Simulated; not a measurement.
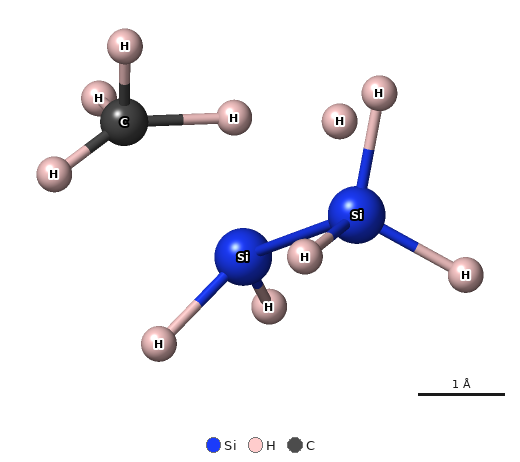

Figure 1. The input geometry (ball-and-stick view, seen at a tilt). Bond lengths as drawn: C–H 1.09 to 1.32 Å, H–Si 1.45 to 1.50 Å and Si–Si 2.29 Å.

## CH10Si2: geometry relaxation

The run: geometry relaxation of CH10Si2. Method and program: RKS PBE0-D4/def2-SVP.

The input holds or restrains some coordinates. Figures and captions count atoms from 1; the log counts them from 0 in places.

Input file
```yaml
crystal:
  periodic: [false, false, false]
  atoms:
    - {symbol: Si, position_ang: [-0.823900, -0.070400, 0.333200]}
    - {symbol: H, position_ang: [0.214600, -1.799600, -0.404000]}
    - {symbol: H, position_ang: [-1.912600, -1.023100, 0.226700]}
    - {symbol: H, position_ang: [-1.614700, 1.179500, 0.605600]}
    - {symbol: Si, position_ang: [0.971000, 0.033500, 1.743700]}
    - {symbol: H, position_ang: [-0.006400, -0.771700, -1.081200]}
    - {symbol: C, position_ang: [-0.258300, 0.381300, -1.683400]}
    - {symbol: H, position_ang: [2.261400, -0.303200, 1.140700]}
    - {symbol: H, position_ang: [0.742800, -0.848900, 2.886600]}
    - {symbol: H, position_ang: [1.123700, 1.385700, 2.297000]}
    - {symbol: H, position_ang: [-0.711800, -0.117800, -2.539500]}
    - {symbol: H, position_ang: [0.781900, 0.616500, -1.900500]}
    - {symbol: H, position_ang: [-0.767800, 1.338200, -1.624800]}
basis:
  gaussian: {orbitals: def2-SVP}
hamiltonian: {xc: pbe0, dispersion: d4}
relax: {f_tol: 0.04, max_steps: 150, escape_saddle: false, constraints: [{distance: [0, 6]}, {distance: [1, 5]}, {distance: [0, 1]}, {distance: [5, 6]}]}
```

Command:
```bash
dft run in.yaml --threads 4 --pin off --events-out ev --progress --plain --max-ram 9574MiB
```

Output
```
Functional definition: PBE0
  name "PBE0"
  cite "Adamo & Barone, J. Chem. Phys. 110, 6158 (1999) doi:10.1063/1.478522"
  cite "Perdew, Burke & Ernzerhof, Phys. Rev. Lett. 77, 3865 (1996) doi:10.1103/PhysRevLett.77.3865"
  parent pbe
  parameter a = 0.25
  parameter kappa = 0.804
  parameter beta = 0.06672455060314922
  exchange = (1 - a)*pbe_x(kappa = kappa, mu = beta*pi^2/3) + a*exact_x
  correlation = pbe_c(beta = beta)
1062 factors; integrals over basis functions are off by at most 4.4e-4 eV
mean field evaluation 1: about -16933.8453 eV, gradient 3.6e1 eV
mean field evaluation 2: about -16932.4543 eV, gradient 4.1e1 eV
mean field evaluation 4: about -16937.1290 eV, gradient 9.5e-1 eV
mean field evaluation 8: about -16937.1394 eV, gradient 1.2e-2 eV
mean field -16937.13935837 eV, -622.4283910148 hartree, gradient 2.3e-5 eV, S^2 0.000000; 0 other end points of the search recorded, 0 dependent functions left out
the calculation of the forces begins
reference -16937.13938875 eV, -622.4283921311 hartree; 22, 22 occupied and 78, 78 virtual orbitals, 1062 factors
relax step   1: F+E_penalty+E_count = -16937.37041988 eV  Δ(F+E_penalty+E_count) = +0.000e0 eV  max|allowed force component| = 6.975e-1 eV/Å  Δτ_max = 0.0000 Å  (23 SCF iters, accepted)
  distance Si 0 - C 6 held at 2.142571 Å   reaction = +1.4342e0 eV/Å
  distance H 1 - H 5 held at 1.250608 Å   reaction = +1.4398e0 eV/Å
  distance Si 0 - H 1 held at 2.147575 Å   reaction = +7.0309e-2 eV/Å
  distance H 5 - C 6 held at 1.324956 Å   reaction = -1.2403e0 eV/Å
these checks for a lower state are left out or cut short: starts, cluster_reference, orbital_swaps, neighbouring_geometries, increment
1062 factors; integrals over basis functions are off by at most 4.3e-4 eV
mean field evaluation 16: about -16937.1935 eV, gradient 4.5e0 eV
mean field -16937.25384457 eV, -622.4325983049 hartree, gradient 6.5e-5 eV, S^2 0.000000; 0 other end points of the search recorded, 0 dependent functions left out
[... from here on the field's lines of each further geometry are left out, up to the last ...]
relax step   2: F+E_penalty+E_count = -16937.48655810 eV  Δ(F+E_penalty+E_count) = -1.161e-1 eV  max|allowed force component| = 3.061e-1 eV/Å  Δτ_max = 0.1966 Å  (23 SCF iters, accepted)
relax step   3: F+E_penalty+E_count = -16937.50845482 eV  Δ(F+E_penalty+E_count) = -2.190e-2 eV  max|allowed force component| = 1.580e-1 eV/Å  Δτ_max = 0.1436 Å  (23 SCF iters, accepted)
relax step   4: F+E_penalty+E_count = -16937.50996669 eV  Δ(F+E_penalty+E_count) = -1.512e-3 eV  max|allowed force component| = 2.658e-1 eV/Å  Δτ_max = 0.2000 Å  (24 SCF iters, accepted)
relax step   5: F+E_penalty+E_count = -16937.53151777 eV  Δ(F+E_penalty+E_count) = -2.155e-2 eV  max|allowed force component| = 3.547e-1 eV/Å  Δτ_max = 0.2000 Å  (25 SCF iters, accepted)
relax step   6: F+E_penalty+E_count = -16937.55264502 eV  Δ(F+E_penalty+E_count) = -2.113e-2 eV  max|allowed force component| = 2.149e-1 eV/Å  Δτ_max = 0.1998 Å  (26 SCF iters, accepted)
relax step   7: F+E_penalty+E_count = -16937.56719084 eV  Δ(F+E_penalty+E_count) = -1.455e-2 eV  max|allowed force component| = 6.511e-2 eV/Å  Δτ_max = 0.0933 Å  (23 SCF iters, accepted)
the calculation of the forces begins
reference -16937.33343923 eV, -622.4355233546 hartree; 22, 22 occupied and 78, 78 virtual orbitals, 1062 factors
relax step   8: F+E_penalty+E_count = -16937.56868311 eV  Δ(F+E_penalty+E_count) = -1.492e-3 eV  max|allowed force component| = 1.961e-2 eV/Å  Δτ_max = 0.0234 Å  (23 SCF iters, accepted)
  distance Si 0 - C 6 held at 2.142571 Å   reaction = +1.1632e0 eV/Å
  distance H 1 - H 5 held at 1.250608 Å   reaction = +1.5989e0 eV/Å
  distance Si 0 - H 1 held at 2.147575 Å   reaction = -9.9517e-2 eV/Å
  distance H 5 - C 6 held at 1.324956 Å   reaction = -1.2829e0 eV/Å
1062 factors; integrals over basis functions are off by at most 4.4e-4 eV
mean field evaluation 64: about -16937.3332 eV, gradient 2.1e-1 eV
```

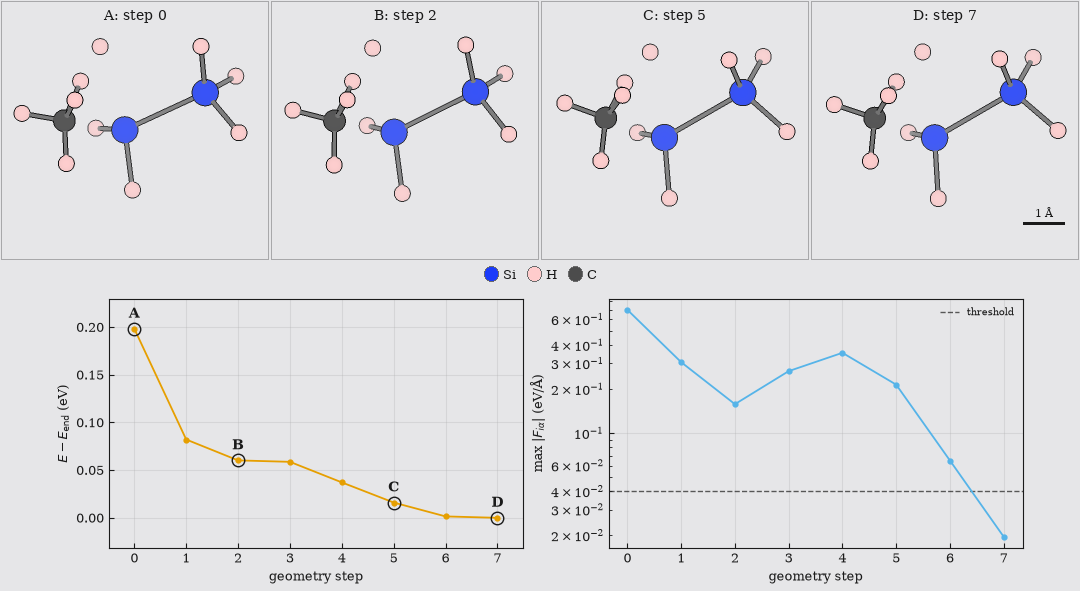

Figure 2. Frames of the restrained relaxation (ball-and-stick view, seen at a tilt) above the curves, on which the letters mark them (the first geometry is step 0 here and step 1 in the log).

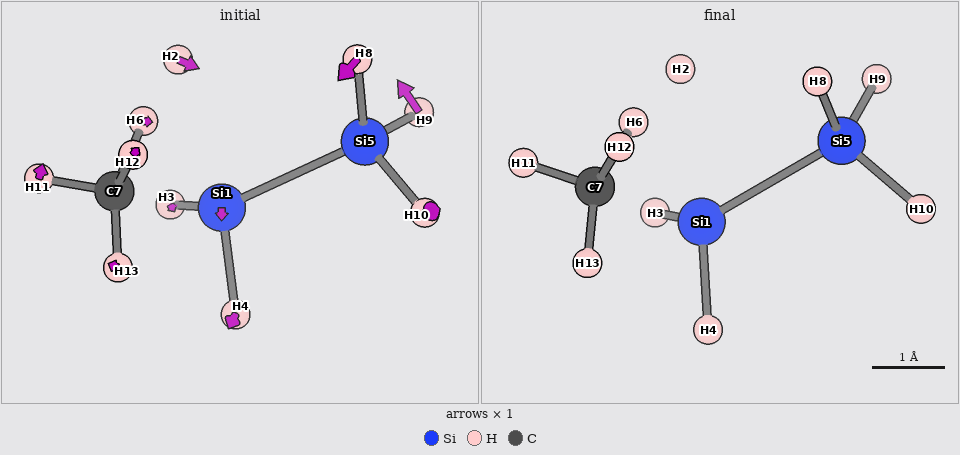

Figure 3. Before (left) and after (right) the restrained relaxation, at one scale (ball-and-stick view, seen at a tilt). The pink arrows give the displacements, at true length. The largest move after the best rigid fit is that of H9, 0.56 Å. Largest moves by element: H 0.56 Å, Si 0.20 Å, C 0.06 Å. Among the contacts that change: Si1–Si5 2.285 → 2.326 Å, Si1–H3 1.451 → 1.486 Å, Si5–H10 1.469 → 1.502 Å, Si5–H8 1.464 → 1.495 Å. Among the angles that change: Si1–Si5–H8 115.3° → 106.5°, H3–Si1–Si5 131.7° → 123.5°, H4–Si1–Si5 105.3° → 112.7°. Over 7 geometry steps the energy falls by 0.198 eV. Largest force component: 0.7 eV/Å at the start, 0.02 eV/Å at the end. (Atoms are counted from 1 in the order of the input.)

```
mean field -16937.33340934 eV, -622.4355222565 hartree, gradient 2.9e-5 eV, S^2 0.000000; 1 other end points of the search recorded, 0 dependent functions left out
the calculation of the forces begins
reference -16937.33343923 eV, -622.4355233546 hartree; 22, 22 occupied and 78, 78 virtual orbitals, 1062 factors
Total energy: -16937.56871299 eV, -622.4441695059 hartree
Atom 0 at    -0.924966     0.103709     0.334587 Å, force     0.339260     0.208355    -1.079734 eV/Å
Atom 1 at     0.237756    -1.649136    -0.098644 Å, force    -0.222581     1.069964    -1.098601 eV/Å
Atom 2 at    -1.978682    -0.944571     0.316306 Å, force     0.008190    -0.000557     0.008610 eV/Å
Atom 3 at    -1.683322     1.421260     0.460904 Å, force     0.004640    -0.004082     0.005855 eV/Å
Atom 4 at     0.951157     0.012281     1.705740 Å, force     0.005774    -0.010383     0.019609 eV/Å
Atom 5 at     0.019460    -0.749117    -0.939080 Å, force     0.511257    -2.176870     1.800397 eV/Å
Atom 6 at    -0.225318     0.322612    -1.678666 Å, force    -0.622078     0.913421     0.362017 eV/Å
Atom 7 at     2.140535     0.048149     0.800759 Å, force    -0.012302     0.004965    -0.003506 eV/Å
Atom 8 at     0.954940    -1.226175     2.537191 Å, force    -0.010774    -0.000513    -0.009845 eV/Å
Atom 9 at     1.027461     1.193026     2.631266 Å, force    -0.004448     0.003359    -0.001160 eV/Å
Atom 10 at    -0.619567    -0.338769    -2.464765 Å, force     0.003954     0.003912     0.000646 eV/Å
Atom 11 at     0.849168     0.513796    -1.813655 Å, force     0.001395    -0.006378    -0.006464 eV/Å
Atom 12 at    -0.748721     1.292935    -1.791842 Å, force    -0.002288    -0.005192     0.002176 eV/Å
Dipole moment:    -0.086785     0.245318    -0.294793 e Å
```

Trajectory as extended XYZ (Å, eV, eV/Å), 8 frames, from step=1 to step=8
```
13
Properties=species:S:1:pos:R:3:forces:R:3 step=1 energy=-16937.37042
Si   -0.8239   -0.0704    0.3332    0.2087   0.3680  -1.6914
H     0.2146   -1.7996   -0.4040   -0.2334   1.3269  -0.6251
H    -1.9126   -1.0231    0.2267   -0.4000  -0.6507   0.0554
H    -1.6147    1.1795    0.6056   -0.0805   0.4772   0.1075
Si    0.9710    0.0335    1.7437    0.2988  -0.0143   0.0945
H    -0.0064   -0.7717   -1.0812    0.5908  -2.3073   1.2596
C    -0.2583    0.3813   -1.6834   -0.3582   0.6871   0.5503
H     2.2614   -0.3032    1.1407    0.3975  -0.2331  -0.4228
H     0.7428   -0.8489    2.8866   -0.1654  -0.4741   0.4616
H     1.1237    1.3857    2.2970   -0.1095   0.5797   0.1538
H    -0.7118   -0.1178   -2.5395   -0.1900  -0.4040  -0.1347
H     0.7819    0.6165   -1.9005    0.4453  -0.0529   0.0624
H    -0.7678    1.3382   -1.6248   -0.4041   0.6975   0.1289
13
Properties=species:S:1:pos:R:3:forces:R:3 step=2 energy=-16937.48656
Si   -0.8756   -0.0388    0.3198    0.6438   0.4967  -0.9798
H     0.3468   -1.6884   -0.3102   -0.6249   1.0406  -0.9507
H    -1.9255   -1.0792    0.2752   -0.0458  -0.1197  -0.0429
H    -1.6157    1.2681    0.6082   -0.1331  -0.0634  -0.0885
Si    0.9717   -0.0007    1.7341   -0.0974   0.0479  -0.1445
H     0.0076   -0.7456   -1.0586    0.8858  -2.2926   1.5470
C    -0.2532    0.3927   -1.6845   -0.8175   0.9091   0.3989
H     2.2292   -0.3739    1.0293    0.0247   0.0270  -0.0429
H     0.7227   -0.9238    2.8727    0.0116  -0.1133   0.1048
H     1.0703    1.3916    2.2637    0.1005   0.0878   0.1390
H    -0.7066   -0.1719   -2.5120    0.0056  -0.0415  -0.0146
H     0.8052    0.6037   -1.8813    0.0975  -0.0664   0.0910
H    -0.7771    1.3661   -1.6563   -0.0508   0.0877  -0.0166
13
Properties=species:S:1:pos:R:3:forces:R:3 step=3 energy=-16937.50845
Si   -0.8660   -0.0259    0.3227    0.2953   0.2765  -1.1048
H     0.2234   -1.7503   -0.3495   -0.1518   1.3317  -0.8348
H    -1.8966   -1.0972    0.2750   -0.0208   0.0846   0.0158
H    -1.6406    1.2722    0.5909    0.0085  -0.1129  -0.0393
Si    0.9849    0.0155    1.7457   -0.0718   0.0077  -0.0669
H     0.0309   -0.7341   -1.0525    0.5066  -2.5393   1.5107
C    -0.2493    0.3957   -1.6854   -0.7876   1.1653   0.4427
H     2.2373   -0.3518    1.0163   -0.0526   0.0469   0.0243
H     0.7433   -0.9292    2.8796    0.0400  -0.0069  -0.0249
H     1.0924    1.4064    2.3002    0.0696  -0.0634   0.0356
H    -0.6731   -0.1914   -2.5159    0.0400  -0.0003   0.0626
H     0.8134    0.6250   -1.8508   -0.0053  -0.0319   0.0031
H    -0.8000    1.3651   -1.6761    0.1299  -0.1580  -0.0241
13
Properties=species:S:1:pos:R:3:forces:R:3 step=4 energy=-16937.50997
Si   -0.9072    0.0313    0.3371    0.0795   0.4968  -1.2653
H     0.3226   -1.6384   -0.2212   -0.4703   1.2109  -1.1832
H    -1.9148   -1.0640    0.2972    0.0478   0.0120   0.0279
H    -1.7407    1.2940    0.5533    0.0488  -0.0345   0.0186
Si    0.9542    0.0220    1.7281    0.2121  -0.0841   0.2320
H     0.0230   -0.7155   -1.0102    0.8104  -2.5526   1.9440
C    -0.2690    0.3921   -1.6761   -0.5216   0.9739   0.1576
H     2.1659   -0.2604    0.8984   -0.0263   0.0752   0.0244
H     0.7966   -1.0499    2.7717   -0.0047   0.0675  -0.1682
H     1.1576    1.3183    2.4674   -0.0864  -0.0571  -0.0826
H    -0.6611   -0.2593   -2.4719   -0.0791  -0.0298  -0.0036
H     0.8088    0.5446   -1.8293    0.1015   0.0133   0.0326
H    -0.7359    1.3852   -1.8446   -0.1118  -0.0916   0.2658
13
Properties=species:S:1:pos:R:3:forces:R:3 step=5 energy=-16937.53152
Si   -0.9242    0.0939    0.3326    0.4372   0.0775  -1.2269
H     0.2598   -1.6375   -0.1285   -0.1393   0.9607  -1.2923
H    -1.9459   -0.9839    0.2644    0.0213  -0.0032   0.0048
H    -1.7335    1.3628    0.5850    0.0425   0.0397  -0.1470
Si    0.9537    0.0222    1.7108    0.0087  -0.0437  -0.1146
H     0.0665   -0.7753   -1.0136    0.3968  -2.2081   2.3070
C    -0.2257    0.3327   -1.6788   -0.6986   1.0931   0.5306
H     2.1511   -0.0778    0.8183   -0.0252   0.0072   0.0645
H     0.8619   -1.1471    2.6386    0.0419   0.0413  -0.0424
H     1.0745    1.2738    2.5341   -0.0222  -0.0373   0.0121
H    -0.6628   -0.2912   -2.4733    0.0107   0.0119  -0.0040
H     0.8523    0.5078   -1.8332   -0.1047   0.0235  -0.0181
H    -0.7277    1.3195   -1.7564    0.0308   0.0375  -0.0736
13
Properties=species:S:1:pos:R:3:forces:R:3 step=6 energy=-16937.55264
Si   -0.9422    0.0829    0.3430    0.3741   0.2664  -1.0852
H     0.1647   -1.6975   -0.1225   -0.2332   1.1439  -1.0541
H    -2.0024   -0.9543    0.3049   -0.0651   0.0183   0.0761
H    -1.6733    1.4158    0.4928   -0.0148  -0.0396  -0.0163
Si    0.9606    0.0307    1.6834   -0.0151  -0.0735   0.0965
H    -0.0577   -0.7786   -0.9411    0.5531  -2.2751   1.6697
C    -0.2113    0.3261   -1.6563   -0.7514   0.8059   0.2247
H     2.1446    0.0880    0.7706   -0.0445  -0.0081  -0.0202
H     1.0051   -1.2094    2.5140   -0.0006   0.0348  -0.0045
H     1.0172    1.2199    2.6017   -0.0035  -0.0330  -0.0274
H    -0.5429   -0.3177   -2.4920   -0.0033   0.0587   0.1730
H     0.8676    0.4979   -1.7080    0.1801   0.1070  -0.0539
H    -0.7299    1.2961   -1.7904    0.0243  -0.0057   0.0214
13
Properties=species:S:1:pos:R:3:forces:R:3 step=7 energy=-16937.56719
Si   -0.9287    0.1006    0.3352    0.3059   0.2403  -1.0479
H     0.2319   -1.6534   -0.0989   -0.2053   1.1018  -1.1036
H    -1.9839   -0.9449    0.3115    0.0013  -0.0143   0.0040
H    -1.6838    1.4180    0.4841    0.0000  -0.0051  -0.0343
Si    0.9485    0.0104    1.6982    0.0269   0.0138   0.0651
H     0.0233   -0.7438   -0.9314    0.4885  -2.2483   1.7545
C    -0.2242    0.3240   -1.6758   -0.6086   0.9232   0.3621
H     2.1340    0.0371    0.7887   -0.0011   0.0080  -0.0076
H     0.9558   -1.2211    2.5401   -0.0126  -0.0011  -0.0110
H     1.0277    1.2008    2.6131    0.0030  -0.0178  -0.0054
H    -0.6012   -0.3410   -2.4675   -0.0059  -0.0050   0.0225
H     0.8503    0.5220   -1.7964    0.0231   0.0012  -0.0202
H    -0.7497    1.2913   -1.8008   -0.0152   0.0033   0.0217
13
Properties=species:S:1:pos:R:3:forces:R:3 step=8 energy=-16937.56868
Si   -0.9250    0.1037    0.3346    0.3393   0.2084  -1.0797
H     0.2378   -1.6491   -0.0986   -0.2226   1.0700  -1.0986
H    -1.9787   -0.9446    0.3163    0.0082  -0.0006   0.0086
H    -1.6833    1.4213    0.4609    0.0046  -0.0041   0.0059
Si    0.9512    0.0123    1.7057    0.0058  -0.0104   0.0196
H     0.0195   -0.7491   -0.9391    0.5113  -2.1769   1.8004
C    -0.2253    0.3226   -1.6787   -0.6221   0.9134   0.3620
H     2.1405    0.0481    0.8008   -0.0123   0.0050  -0.0035
H     0.9549   -1.2262    2.5372   -0.0108  -0.0005  -0.0098
H     1.0275    1.1930    2.6313   -0.0044   0.0034  -0.0012
H    -0.6196   -0.3388   -2.4648    0.0040   0.0039   0.0006
H     0.8492    0.5138   -1.8137    0.0014  -0.0064  -0.0065
H    -0.7487    1.2929   -1.7918   -0.0023  -0.0052   0.0022
```

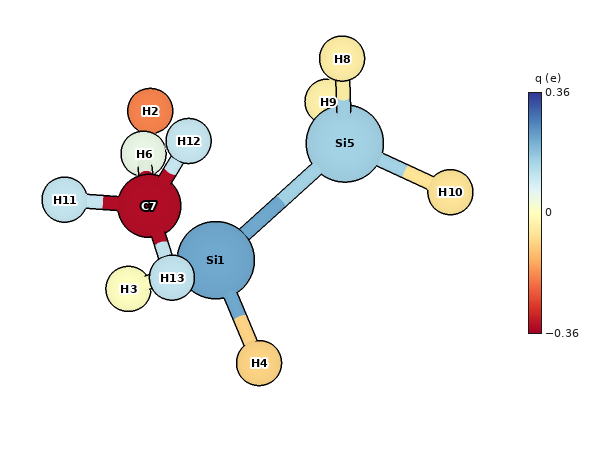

Figure 4. Mulliken charges, as the colour of each atom (ball-and-stick view, seen at a tilt; atoms are numbered from 1 in the order of the input). By element: Si +0.15 to +0.22, H −0.19 to +0.11 and C −0.34 e.

Summary

```tsv
quantity	value
outcome	converged under the restraints of the input
total energy	−16937.5687 eV
mean-field energy	−16937.3334 eV
dispersion energy	−0.2353 eV
SCF solution under orbital rotations	stable
largest force (length of the vector) at the end, held atoms and coordinates included	2.871 eV/Å
dipole moment	1.89 D
hardware	4 threads of Intel Xeon @ 2.50GHz, 180 GiB of memory available, shared host
wall time	43 s (CPU time 90 s)
peak memory	0.22 GiB
```
